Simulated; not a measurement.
Single-point calculation, with input and output: KCo₂As₂

KCo₂As₂ (5 atoms in the cell), computed with DFT PBE, scalar-relativistic, plane waves, PAW, spin-polarised.

The structure derives from a Materials Project entry. It belongs to a series of runs on one base structure; here: the base's level on the hybrids' mesh.

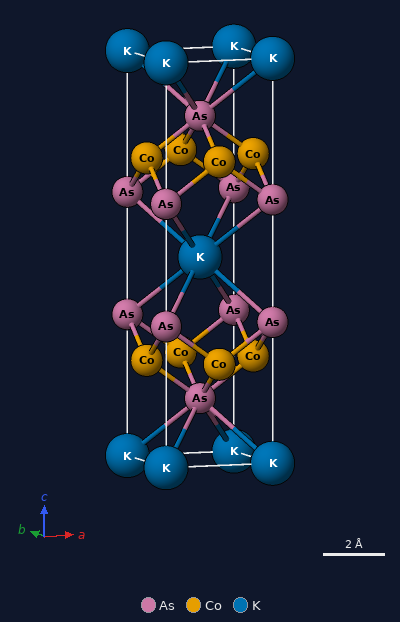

The structure as given in the input (ball-and-stick view of the cell 2 times as large as that of the calculation, set on its symmetry axes, seen slightly off an axis). An atom can appear more than once, as a periodic image. Near neighbours in the periodic cell (some may lie outside the picture): As has 4 Co at 2.30 Å and 4 K at 3.35 Å; Co has 4 As at 2.30 Å; K has 8 As at 3.35 Å.

Input file
```yaml
crystal:
  lattice:
    - [-1.8785543019, 1.8785543019, 6.7577154918]
    - [1.8785543019, -1.8785543019, 6.7577154918]
    - [1.8785543019, 1.8785543019, -6.7577154918]
  atoms:
    - { symbol: As, position: [0.3487743898, 0.3487743898, 0.0] }
    - { symbol: As, position: [0.6512256102, 0.6512256102, 0.0] }
    - { symbol: Co, position: [0.75, 0.25, 0.5], spin: 0.05 }
    - { symbol: Co, position: [0.25, 0.75, 0.5], spin: 0.05 }
    - { symbol: K, position: [0.0, 0.0, 0.0] }
basis:
  ecutwfc: 420
  ecutrho_ratio: 4
kpoints:
  mp_grid: { grid: [6, 6, 6] }
hamiltonian:
  xc: pbe
scf:
  occupations: { method: gaussian, width: 0.05 }
  lower_state_search: "off"
output:
  forces: true
  stress: true
  eigenvalues: true
  populations: true
  write_density: true
  write_potential: true
  elf: true
  volumetric_format: npy
magnetization:
  spin_polarized: true
checkpoint:
  read: start.run
  write: ck
  compress: false
  write_wavefunctions: false
  write_every: 100000
```

Launched with:
```bash
dft run input.yaml --threads 4 --pin off --max-ram 8192MiB --backend cpu --events-out ev --progress --plain --runs-dir out
```

Log
```
Warning: checkpoint.read: basis.fft_grid_basis: the saved state records [[1, 0, 1], [0, 1, 1], [0, 0, 1]]; without it this run's FFT boxes would lie on [[1, -1, 0], [0, 1, 0], [1, 0, 1]]; this run lays them on the saved basis, on which the saved density and orbitals are stored
Engine: dft, x86_64-unknown-linux-gnu
Pseudopotentials: kind: paw
Pseudopotential: As, paw, valence charge 15, recommended cutoff 420 eV (normal), As.paw
Pseudopotential: Co, paw, valence charge 17, recommended cutoff 420 eV (normal), Co.paw
Pseudopotential: K, paw, valence charge 9, recommended cutoff 420 eV (normal), K.paw
Functional definition: PBE
  parameter kappa = 0.804
  parameter beta = 0.06672455060314922
  exchange = pbe_x(kappa = kappa, mu = beta*pi^2/3)
  correlation = pbe_c(beta = beta)
Crystal: 5 atoms, lattice volume = 95.391 Å³
Basis set: ecut = 420 eV, 1875 PW (Γ), FFT grids on a1+a3, a2+a3, a3, exchange–correlation on 54×54×100 points (8 copies of the dense FFT grid, shifted against one another)
Bands: 44, of which v1, the nominal top of the filled ones, is band 37 counted from 1 (36 counted from 0)
Symmetry: 16 space group operations
Space group: I4/mmm (ITA 139), of the structure as read, at distance tolerance 4.6e-5 Å
Magnetic group: BNS 139.531 (UNI 1191), of the structure as read, at distance tolerance 4.6e-5 Å
k-points: 30 of 216
Non-local potential: As, projectors of the file, l = 0: 2, l = 1: 2, l = 2: 3, l = 3: 1
Non-local potential: Co, projectors of the file, l = 0: 3, l = 1: 2, l = 2: 3, l = 3: 1
Non-local potential: K, projectors of the file, l = 0: 3, l = 1: 2, l = 2: 2
PAW form: soft (Blöchl's): semilocal exchange-correlation on the pseudo side does not see the compensation charge
PAW one-centre angular grid: As, 590 points (default); XC on 64 Gauss nodes
PAW one-centre angular grid: Co, 590 points (default); XC on 64 Gauss nodes
PAW one-centre angular grid: K, 110 points (default); XC on 64 Gauss nodes
Initial density: read from a saved state, or passed on in memory by an earlier SCF of this step, an earlier step, the calling program or the single point that the run made first
Stability of the state it starts from, as read at its close in the collinear treatment: not read negative (Ritz values of 1 − χ₀K, real part plus size of imaginary part, from 1.0 to 1.0, by its mixing steps under the symmetry group of the SCF that read it); its run was given moments
Starting moments: Σ|m| = 0.1 μB on 2 of 5 sites; this step starts from the density that it was given
Initial wavefunctions: pseudopotential atomic-orbital guess
Functional: x = pbe(κ = 0.804, μ = 0.2195149727645171), c = pbe(β = 0.06672455060314922)
iter 1 solved again at ethr=1.97e-6 eV; its pass at ethr=3.10e-3 eV (dr2=1.43e-3 eV) is discarded
SCF iter   1: F=—  HF=-21504.363903 eV  |F-HF|=—  |Δ(HF+E_count)|=         —  Δρ=5.57e-4 (↑5.57e-4 ↓5.57e-4)  dr2=1.17e-3  dr2_m=5.75e-13  M=0.000 μB ∫|m|=0.000 μB  β_m=0.30  ethr=1.97e-6  ⟨swp⟩=2.9  Hψ=15601  notcnv=0
preconditioner: auto → Resta (q_TF=auto, 2.609 Å⁻¹)  ε∞=7.6  [insulator: Δε(μ)=0.101 eV  Ē_g=8.760 eV  σ=0.050 eV  W_gap=0.64  n_scr=32 (ndim 8)  ℏωp=22.5 eV  f_vac=0.055  D(μ)=1.04/eV (n_scr^D=2)  ε∞_Penn≈7.6]
spin=Collinear: Resta preconditioning applied to the charge; magnetization (m = ρ↑ − ρ↓) channel mixes plain (no charge-response kernel on spin).
SCF iter   2: F=—  HF=-21504.363818 eV  |F-HF|=—  |Δ(HF+E_count)|=   8.49e-5  Δρ=3.81e-4 (↑3.81e-4 ↓3.81e-4)  dr2=2.79e-4  dr2_m=1.96e-14  M=0.000 μB ∫|m|=0.000 μB  β_m=0.27  ethr=1.61e-6  ⟨swp⟩=2.0  Hψ=3078  notcnv=0
SCF iter   3: F=—  HF=-21504.363782 eV  |F-HF|=—  |Δ(HF+E_count)|=   3.61e-5  Δρ=1.51e-4 (↑1.51e-4 ↓1.51e-4)  dr2=1.06e-4  dr2_m=6.17e-14  M=0.000 μB ∫|m|=0.000 μB  β_m=0.38  ethr=3.83e-7  ⟨swp⟩=2.0  Hψ=3136  notcnv=0
SCF iter   4: F=—  HF=-21504.363752 eV  |F-HF|=—  |Δ(HF+E_count)|=   3.00e-5  Δρ=4.85e-5 (↑4.85e-5 ↓4.85e-5)  dr2=1.62e-5  dr2_m=1.98e-15  M=0.000 μB ∫|m|=0.000 μB  β_m=0.60  ethr=1.46e-7  ⟨swp⟩=1.6  Hψ=2836  notcnv=0
SCF iter   5: F=—  HF=-21504.363742 eV  |F-HF|=—  |Δ(HF+E_count)|=   1.03e-5  Δρ=1.82e-5 (↑1.82e-5 ↓1.82e-5)  dr2=1.43e-6  dr2_m=1.01e-14  M=0.000 μB ∫|m|=0.000 μB  β_m=0.75  ethr=2.22e-8  ⟨swp⟩=2.0  Hψ=3270  notcnv=0
SCF iter   6: F=—  HF=-21504.363742 eV  |F-HF|=—  |Δ(HF+E_count)|=   9.40e-8  Δρ=1.14e-5 (↑1.14e-5 ↓1.14e-5)  dr2=4.79e-7  dr2_m=6.11e-16  M=0.000 μB ∫|m|=0.000 μB  β_m=0.87  ethr=1.96e-9  ⟨swp⟩=2.0  Hψ=3366  notcnv=0
SCF iter   7: F=—  HF=-21504.363742 eV  |F-HF|=—  |Δ(HF+E_count)|=   2.39e-8  Δρ=9.51e-6 (↑9.51e-6 ↓9.51e-6)  dr2=2.75e-7  dr2_m=1.37e-15  M=0.000 μB ∫|m|=0.000 μB  β_m=0.75  ethr=6.56e-10  ⟨swp⟩=1.1  Hψ=2654  notcnv=0
SCF iter   8: F=-21504.363742 eV  HF=-21504.363742 eV  |F-HF|=7.64e-11  |Δ(HF+E_count)|=   2.88e-8  Δρ=6.35e-7 (↑6.35e-7 ↓6.35e-7)  dr2=1.48e-9  dr2_m=6.62e-16  M=0.000 μB ∫|m|=0.000 μB  ethr=1.37e-10  ⟨swp⟩=5.7  Hψ=15793  notcnv=0
WARN: the starting moments were not kept: the SCF closed with an absolute magnetisation of 1.6e-8 μB, where they sum to 0.1 μB in size (2 sites). That is at most 0.1 of that sum. Measured as dr2_m measures the in/out step, that magnetisation stands 9.9e-17 eV from none, at or under the dr2_threshold of 1.0e-7 eV: it is no larger than a step whose dr2_m would equal this threshold. The system may hold no moment; this SCF shows only that its start led to no more than that. This SCF took its magnetisation from a saved state (the deck's checkpoint.read, a session's seed or a resume), or from the single point or search that the run made first, and not from the starting moments. Where the run's atoms have moved since that state, how it is taken is a key of its own (checkpoint.density_extrapolation: follow_atoms, where typed, takes the whole of its magnetisation to them with its atoms, but for some exceptions; the density_extrapolation keyword of a session's seed is the same key). To be rid of a resumed run's state, run its deck in a fresh run directory. To be rid of the state of a single point that the run made first, give starting moments in the input or, where a deck that gives them still makes one, type scf.lower_state_search: off. To try another start, run it without that state.
SCF 1 converged in 8 iterations: F = -21504.363742 eV  dr2 = 1.48e-9
  greatest PAW one-centre occupation: 1.000 electrons in one spin orbital (limit 2), on the Co atom at site 3 (counted from 0), in its partial waves of l = 1
SCF converged after 8 iterations
Magnetization: 0.0000 μB (36.5000 up, 36.5000 down)
Absolute magnetization: 0.0000 μB (∫|ρ↑−ρ↓|, with the PAW one-centre terms)
Spin contamination: 0.0000 ħ² per cell (⟨S²⟩ above its minimum at these occupations)
Per-site moments (μB) at R_I (Å): [(-3.024448808197565e-10, 0.9506432545825633), (-3.024446901296782e-10, 0.9506432545825629), (3.60554384436356e-9, 0.9506432545825629), (3.6055435383516615e-9, 0.9506432545825629), (-3.299173110386102e-10, 1.3826674570081863)]
Free energy (F): -21504.363742 eV
Harris-Foulkes:  -21504.363742 eV  (|F-HF|=7.64e-11)
Internal energy: -21504.362429 eV  (E = F + TS)
E sigma→0 (E₀):  -21504.363086 eV
Entropy (-TS):   -0.001313 eV (-0.263 meV/atom)
Fermi energy:    10.996054 eV
--- Per-component energies (eV) ---
  E_band       = -1254.522564
  E_kinetic    = 1374.554085
  E_local      = -14842.718693  (includes V_loc(G=0)·N_el)
  E_nonlocal   = -413.357912
  E_hartree    = 6957.504799
  E_xc         = -613.201615
  E_vxc        = -736.032957  (∫ρ·V_xc dr)
  E_paw        = -7487.968725  (= ΣΔE_a)
  E_vpaw       = -551.977781  (= ΣTr[D̂ρ^β])
  E_aug_tail   = 0.000186  (compensation charges beyond the density's cutoff)
  E_ewald      = -6479.174553
  E_smearing   = -0.001313  (= −TS)
  E_closure    = -0.000000  (closes the sum)
  Σ components = -21504.363742   (vs F -21504.363742, Δ=0.00e0)
--- Forces (eV/Å), atoms counted from 1 ---
  atom   1  As     0.00000000     0.00000000    -0.04874120
  atom   2  As     0.00000000     0.00000000     0.04874120
  atom   3  Co    -0.00000000     0.00000000     0.00000000
  atom   4  Co     0.00000000     0.00000000     0.00000000
  atom   5  K     -0.00000000     0.00000000     0.00000000
  max |Σ_I F_I| component: 6.94e-18 eV/Å
--- Stress (GPa, compression-positive) ---
        1.577733       0.000000       0.000000
        0.000000       1.577733       0.000000
        0.000000      -0.000000       1.252545
  P = ⅓ Tr σ = 1.4693 GPa (14.693 kbar)
--- Band table (eV; the first three rows and the last of 60) ---
  k-point 0 ↑: bands = ["-84.0941", "-84.0779", "-47.4984", "-47.4984", "-47.4164", "-47.4164", "-47.2915", "-47.2733", "-24.6958", "-24.6934", "-24.6804", "-24.6801", "-24.6801", "-24.6795", "-24.6795", "-24.6791", "-24.6607", "-24.6606", "-20.0385", "-3.6301", "-3.4564", "-3.4564", "-1.8043", "-0.1182", "5.6224", "6.6529", "7.2715", "7.2715", "7.8706", "8.4017", "8.4017", "9.5846", "9.5916", "10.1364", "10.5751", "10.5751", "10.7787", "12.7352", "13.5141", "13.5141", "14.1825", "14.2200", "15.7348", "15.8551"]
  k-point 1 ↑: bands = ["-84.0921", "-84.0798", "-47.5009", "-47.4760", "-47.4396", "-47.4145", "-47.2891", "-47.2754", "-24.6945", "-24.6927", "-24.6808", "-24.6808", "-24.6802", "-24.6801", "-24.6796", "-24.6795", "-24.6603", "-24.6601", "-20.0259", "-3.5737", "-3.5718", "-3.5256", "-1.3686", "-0.0842", "6.0347", "6.7827", "6.8797", "7.4063", "7.4178", "8.1209", "8.2512", "9.5189", "9.6102", "9.8921", "9.8927", "9.9045", "11.1643", "12.0061", "12.2692", "12.5874", "15.7812", "15.8367", "16.3616", "16.9365"]
  k-point 2 ↑: bands = ["-84.0879", "-84.0839", "-47.5061", "-47.4857", "-47.4312", "-47.4106", "-47.2844", "-47.2798", "-24.6920", "-24.6914", "-24.6823", "-24.6822", "-24.6808", "-24.6805", "-24.6798", "-24.6797", "-24.6595", "-24.6591", "-20.0013", "-3.7005", "-3.6619", "-3.4854", "-0.4640", "0.0400", "5.7099", "5.9757", "7.3187", "7.4808", "7.6613", "8.1266", "8.4993", "8.9473", "9.0781", "9.2064", "9.5907", "9.8440", "10.7022", "11.1937", "11.4289", "11.6806", "14.9946", "15.6957", "16.0445", "16.1014"]
  k-point 29 ↓: bands = ["-84.0941", "-84.0778", "-47.4983", "-47.4983", "-47.4164", "-47.4164", "-47.2915", "-47.2733", "-24.6958", "-24.6934", "-24.6804", "-24.6802", "-24.6802", "-24.6794", "-24.6794", "-24.6791", "-24.6610", "-24.6603", "-20.0385", "-3.6876", "-3.4563", "-3.4563", "-1.5281", "-0.4206", "6.1445", "6.3721", "7.2530", "7.2530", "7.8708", "8.4186", "8.4186", "9.5573", "10.1367", "10.3550", "10.5169", "10.6144", "10.6144", "10.7787", "13.4497", "13.4497", "14.4126", "14.9263", "15.9844", "16.6980"]
--- Löwdin populations: 5 sites ---
  site symbol       q [e]    m [muB]
     0     As     15.5198    -0.0000
     1     As     15.5198    -0.0000
     2     Co     16.5767     0.0000
     3     Co     16.5767     0.0000
     4      K      8.2686    -0.0000
  spilling = 0.007373 (of n_electrons = 73.000000)
```

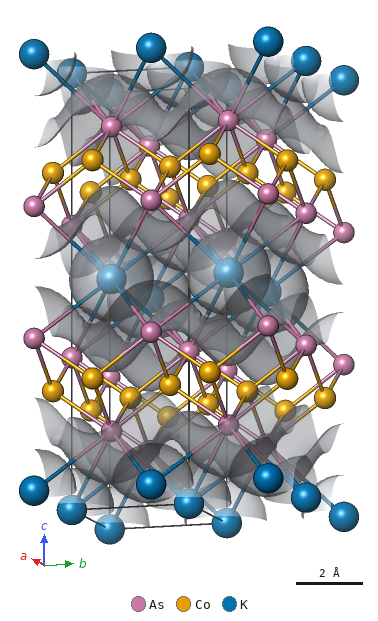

Isosurface of the valence pseudo-density at 0.1 e/Å³ (grey), seen at an oblique angle. Sticks mark near contacts. The outline is the cell set on symmetry axes. At this value the density is joined into sheets; it holds about 95 % of the electrons treated as valence (semicore included). It is pinched off along the K–As (3.35 Å) contacts. On the grid the lowest density along these lines, outside the cores, is 0.56 e/Å³ (Co–As, 2.30 Å) and 0.07 e/Å³ (K–As, 3.35 Å). Core electrons are frozen (PAW), so the fields are smoothed inside the atomic spheres.

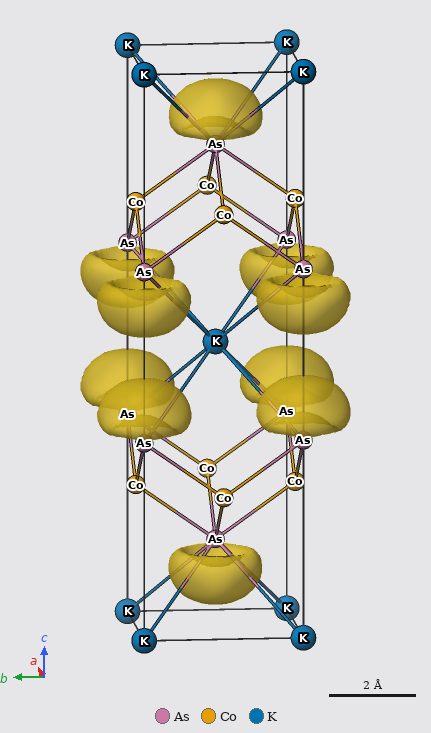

Isosurface of the electron localisation function at 0.65 (yellow), seen at an oblique angle. Only the valence region is drawn (cores and ρ < 0.01 e/Å³ removed). Sticks mark near contacts. The outline is the cell set on symmetry axes. Along the contacts the grid gives the following. Co–As (2.30 Å): the ELF is about 0.45 at the midpoint. K–As (3.35 Å): the ELF peaks at about 0.70 in the valence shell of As, 1.0 Å from its nucleus, and drops to about 0.05 between the two atoms (a polar contact without a shared pair, in a metal).

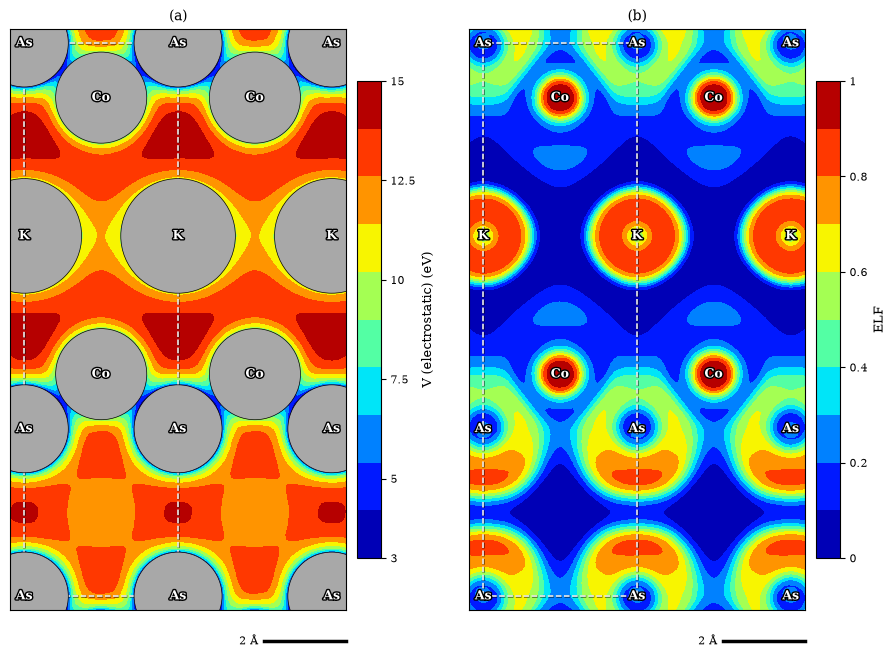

(a) electrostatic potential energy of an electron; (b) electron localisation function on the (100) plane of the conventional cell. Grey discs, where drawn, cover atomic cores. The section cuts through As, Co and K sites. Co–As (2.30 Å): the ELF is about 0.45 at the midpoint. The strong features right at Co and K lie inside the PAW spheres (semicore, d or f shells) and say nothing about bonding. Outside the cores the potential energy rises away from the atoms and is highest about 2.1 Å from the nearest atoms; outside the discs it spans about 12 eV, and its zero is arbitrary.

Key numbers

| quantity | value |
| --- | --- |
| outcome | converged |
| space group (tolerance 0.01 Å) | I4/mmm (139) |
| electrons treated | 73 |
| free energy | −21504.3637 eV |
| Fermi energy | 10.996 eV |
| gap on the k-point mesh | none (metallic) |
| net moment of the cell | 0.00 μB |
| integrated absolute moment | 0.00 μB |
| pressure | 1.47 GPa |
| largest force (length of the vector) | 0.049 eV/Å |
| hardware | 4 threads of Intel Xeon (Granite Rapids), 144 GiB of memory available, shared host |
| wall time | 2.5 s (CPU time 8.7 s) |
| peak memory | 0.61 GiB |

Warnings of the run: some starting moments were not kept.
